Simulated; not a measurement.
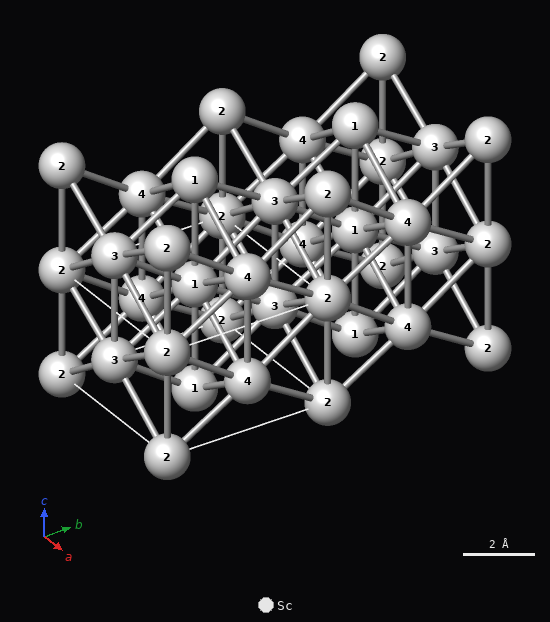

**Figure 1.** The input geometry (ball-and-stick view of the cell of the calculation, repeated 1 × 2 × 2, seen at an oblique angle; atoms are numbered from 1 in the order of the input).

## Run report: Sc (charge −0.2), single-point calculation

System: Sc (P4/nmm, 4 atoms in the cell, total charge −0.2).
Method: DFT PBE, scalar-relativistic, plane waves, PAW, no spin polarisation.

The structure derives from a Materials Project entry. Figures and captions count atoms from 1; the log counts them from 0 in places.

**The input**
```yaml
crystal:
  lattice:
    - [5.422676, 0.0, 0.0]
    - [0.0, 5.422676, 0.0]
    - [0.0, 0.0, 3.435206]
  atoms:
    - { symbol: Sc, position: [0.5, 0.5, 0.0] }
    - { symbol: Sc, position: [0.0, 0.0, 0.0] }
    - { symbol: Sc, position: [0.5, 0.0, 0.532664] }
    - { symbol: Sc, position: [0.0, 0.5, 0.467336] }
total_charge: -0.2
basis:
  ecutwfc: 420
  fft_grid_basis: typed
kpoints:
  mp_grid: { grid: [6, 6, 10] }
hamiltonian:
  xc: pbe
  pseudopotentials: { kind: paw }
scf:
  occupations: { method: gaussian, width: 0.05 }
output:
  forces: true
  stress: true
  eigenvalues: true
  bader: true
  write_density: true
  volumetric_format: npy
```

Machine: 1 thread of Arm Neoverse N1, 98 GiB of memory available, shared host.

Command:
```bash
dft run input.yaml --threads 1 --pin off --max-ram 2560MiB --backend cpu --events-out ev --progress --plain --runs-dir out
```

**Output**
```
Engine: dft, aarch64-unknown-linux-gnu
Pseudopotentials: kind: paw
Pseudopotential: Sc, paw, valence charge 11, recommended cutoff 420 eV (normal), Sc.paw
Functional definition: PBE
  parameter kappa = 0.804
  parameter beta = 0.06672455060314922
  exchange = pbe_x(kappa = kappa, mu = beta*pi^2/3)
  correlation = pbe_c(beta = beta)
Crystal: 4 atoms, lattice volume = 101.014 Å³
Basis set: ecut = 420 eV, 1959 PW (Γ), exchange–correlation on 80×80×48 points (8 copies of the dense FFT grid, shifted against one another)
Bands: 27, of which v1, the nominal top of the filled ones, is band 22 counted from 1 (21 counted from 0)
Symmetry: 16 space group operations
Space group: P4/nmm (ITA 129), of the structure as read, at distance tolerance 4.7e-5 Å
k-points: 60 of 360
Non-local potential: Sc, projectors of the file, l = 0: 3, l = 1: 2, l = 2: 3, l = 3: 1
PAW form: soft (Blöchl's): semilocal exchange-correlation on the pseudo side does not see the compensation charge
PAW one-centre angular grid: Sc, 590 points (default); XC on 64 Gauss nodes
Initial density: superposition of atomic densities (neutral atoms scaled as one to the charged cell's electrons: chi_scale 0, normalization atom), corrected by the library's trained network
Initial wavefunctions: pseudopotential atomic-orbital guess
Functional: x = pbe(κ = 0.804, μ = 0.2195149727645171), c = pbe(β = 0.06672455060314922)
SCF iter   1: F=—  HF=-8541.019425 eV  |F-HF|=—  |Δ(HF+E_count)|=         —  Δρ=1.12e-2  dr2=1.52e-1  ethr=1.77e-3  ⟨swp⟩=5.0  Hψ=6567  notcnv=0
preconditioner: auto → Kerker (q_TF=auto, 2.377 Å⁻¹)  [metal: Δε(μ)=0.018 eV  Ē_g=2.042 eV  σ=0.050 eV  W_gap=0.20  n_scr=22 (ndim 8)  ℏωp=12.9 eV  f_vac=0.000  D(μ)=10.23/eV (n_scr^D=136)]
SCF iter   2: F=—  HF=-8540.973707 eV  |F-HF|=—  |Δ(HF+E_count)|=   4.57e-2  Δρ=4.97e-3  dr2=3.48e-2  ethr=3.44e-4  ⟨swp⟩=2.1  Hψ=2689  notcnv=0  defer=19
SCF iter   3: F=—  HF=-8540.962746 eV  |F-HF|=—  |Δ(HF+E_count)|=   1.10e-2  Δρ=6.69e-4  dr2=4.00e-4  ethr=7.88e-5  ⟨swp⟩=3.0  Hψ=2994  notcnv=0  defer=19
SCF iter   4: F=—  HF=-8540.962867 eV  |F-HF|=—  |Δ(HF+E_count)|=   1.21e-4  Δρ=1.39e-4  dr2=2.27e-5  ethr=9.04e-7  ⟨swp⟩=2.0  Hψ=1937  notcnv=0  defer=19
SCF iter   5: F=—  HF=-8540.962787 eV  |F-HF|=—  |Δ(HF+E_count)|=   8.03e-5  Δρ=3.27e-5  dr2=1.17e-6  ethr=5.13e-8  ⟨swp⟩=2.0  Hψ=1955  notcnv=0  defer=19
SCF iter   6: F=—  HF=-8540.962787 eV  |F-HF|=—  |Δ(HF+E_count)|=   2.63e-8  Δρ=9.45e-6  dr2=1.01e-7  ethr=2.26e-10  ⟨swp⟩=6.5  Hψ=6190  notcnv=0
SCF iter   7: F=-8540.962787 eV  HF=-8540.962787 eV  |F-HF|=5.42e-10  |Δ(HF+E_count)|=   1.53e-8  Δρ=2.37e-6  dr2=5.84e-9  ethr=2.26e-10  ⟨swp⟩=3.2  Hψ=4664  notcnv=0
SCF 1 converged in 7 iterations: F = -8540.962787 eV  dr2 = 5.84e-9
  greatest PAW one-centre occupation: 0.998 electrons in one spin orbital (limit 2), on the Sc atom at site 1 (counted from 0), in its partial waves of l = 0
SCF converged after 7 iterations
Free energy (F): -8540.962787 eV
Harris-Foulkes:  -8540.962787 eV  (|F-HF|=5.42e-10)
Internal energy: -8540.948915 eV  (E = F + TS)
E sigma→0 (E₀):  -8540.955851 eV
Entropy (-TS):   -0.013872 eV (-3.468 meV/atom)
Fermi energy:    9.081638 eV
--- Per-component energies (eV) ---
  E_band       = -688.567586
  E_kinetic    = 1042.021290
  E_local      = -3413.815128  (includes V_loc(G=0)·N_el)
  E_nonlocal   = 333.461369
  E_hartree    = 1165.226930
  E_xc         = -417.158345
  E_vxc        = -516.305007  (∫ρ·V_xc dr)
  E_paw        = -3822.157658  (= ΣΔE_a)
  E_vpaw       = -464.382784  (= ΣTr[D̂ρ^β])
  E_aug_tail   = 0.000040  (compensation charges beyond the density's cutoff)
  E_ewald      = -3428.527413
  E_smearing   = -0.013872  (= −TS)
  E_closure    = 0.000000  (closes the sum)
  E_deformation_potential = -3.284171  (in the stress; not in F)
  Σ components = -8540.962787   (vs F -8540.962787, Δ=0.00e0)
--- Forces (eV/Å), atoms counted from 1 ---
  atom   1  Sc     0.00000000     0.00000000    -0.00000000
  atom   2  Sc    -0.00000000     0.00000000     0.00000000
  atom   3  Sc     0.00000000     0.00000000    -0.17335192
  atom   4  Sc    -0.00000000     0.00000000     0.17335192
  max |Σ_I F_I| component: 0.00e0 eV/Å
--- Stress (GPa, compression-positive) ---
       -2.722139      -0.000000       0.000000
       -0.000000      -2.722139       0.000000
        0.000000       0.000000      -2.203131
  P = ⅓ Tr σ = -2.5491 GPa (-25.491 kbar)
--- Band table (eV; the first three rows and the last of 60) ---
  k-point 0: bands = ["-40.5403", "-40.4894", "-40.4840", "-40.4424", "-19.3367", "-19.3367", "-19.2466", "-19.2466", "-19.1327", "-19.0335", "-19.0237", "-18.9666", "-18.9666", "-18.9509", "-18.9509", "-18.9354", "3.8736", "7.2404", "7.2407", "7.7812", "8.0370", "9.1058", "9.1058", "9.9625", "9.9625", "10.0675", "10.7918"]
  k-point 1: bands = ["-40.5371", "-40.4884", "-40.4830", "-40.4437", "-19.3265", "-19.3265", "-19.2391", "-19.2391", "-19.1404", "-19.0459", "-19.0361", "-18.9722", "-18.9722", "-18.9586", "-18.9586", "-18.9531", "4.0256", "7.3840", "7.3850", "7.8714", "8.1072", "9.0382", "9.0382", "9.8556", "9.8556", "10.1295", "10.7254"]
  k-point 2: bands = ["-40.5279", "-40.4858", "-40.4805", "-40.4476", "-19.2975", "-19.2975", "-19.2179", "-19.2179", "-19.1590", "-19.0781", "-19.0683", "-19.0003", "-18.9891", "-18.9891", "-18.9806", "-18.9806", "4.4681", "7.7818", "7.7851", "8.1377", "8.2426", "8.8857", "8.8857", "9.5820", "9.5820", "10.3116", "10.5645"]
  k-point 59: bands = ["-40.4814", "-40.4814", "-40.4759", "-40.4759", "-19.3194", "-19.3194", "-19.3157", "-19.3157", "-19.0929", "-19.0929", "-19.0906", "-19.0906", "-18.9765", "-18.9765", "-18.9736", "-18.9736", "7.3754", "7.3754", "7.3761", "7.3761", "9.0847", "9.0847", "9.1346", "9.1346", "9.6758", "9.6758", "9.7220"]
--- Bader charges: 4 sites ---
  site symbol  charge [e]  shift [e]
     0     Sc     -0.0680     0.0000
     1     Sc     -0.0680     0.0000
     2     Sc     -0.0318     0.0000
     3     Sc     -0.0321     0.0000
  estimated error of the sums over rays = 4.5e-4 e
```

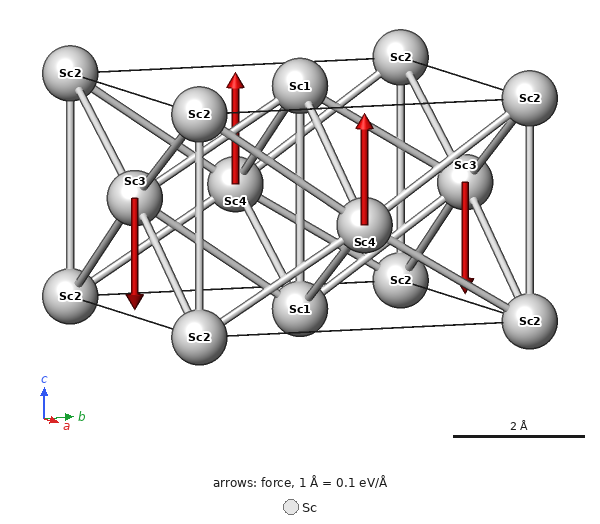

**Figure 2.** Forces on the atoms as red arrows (ball-and-stick view of the cell of the calculation, seen slightly off an axis; atoms are numbered from 1 in the order of the input). The largest act on Sc3, Sc4 (0.17 eV/Å). The geometry is not a stationary point of this energy.

**Key numbers**

| quantity | value |
| --- | --- |
| outcome | converged |
| space group (tolerance 0.01 Å) | P4/nmm (129) |
| electrons treated | 44.200 |
| free energy | −8540.9628 eV |
| Fermi energy | 9.082 eV |
| gap on the k-point mesh | none (metallic) |
| pressure | −2.55 GPa |
| largest force (length of the vector) | 0.173 eV/Å |
| wall time | 49 s |
| peak memory | 0.4 GiB |
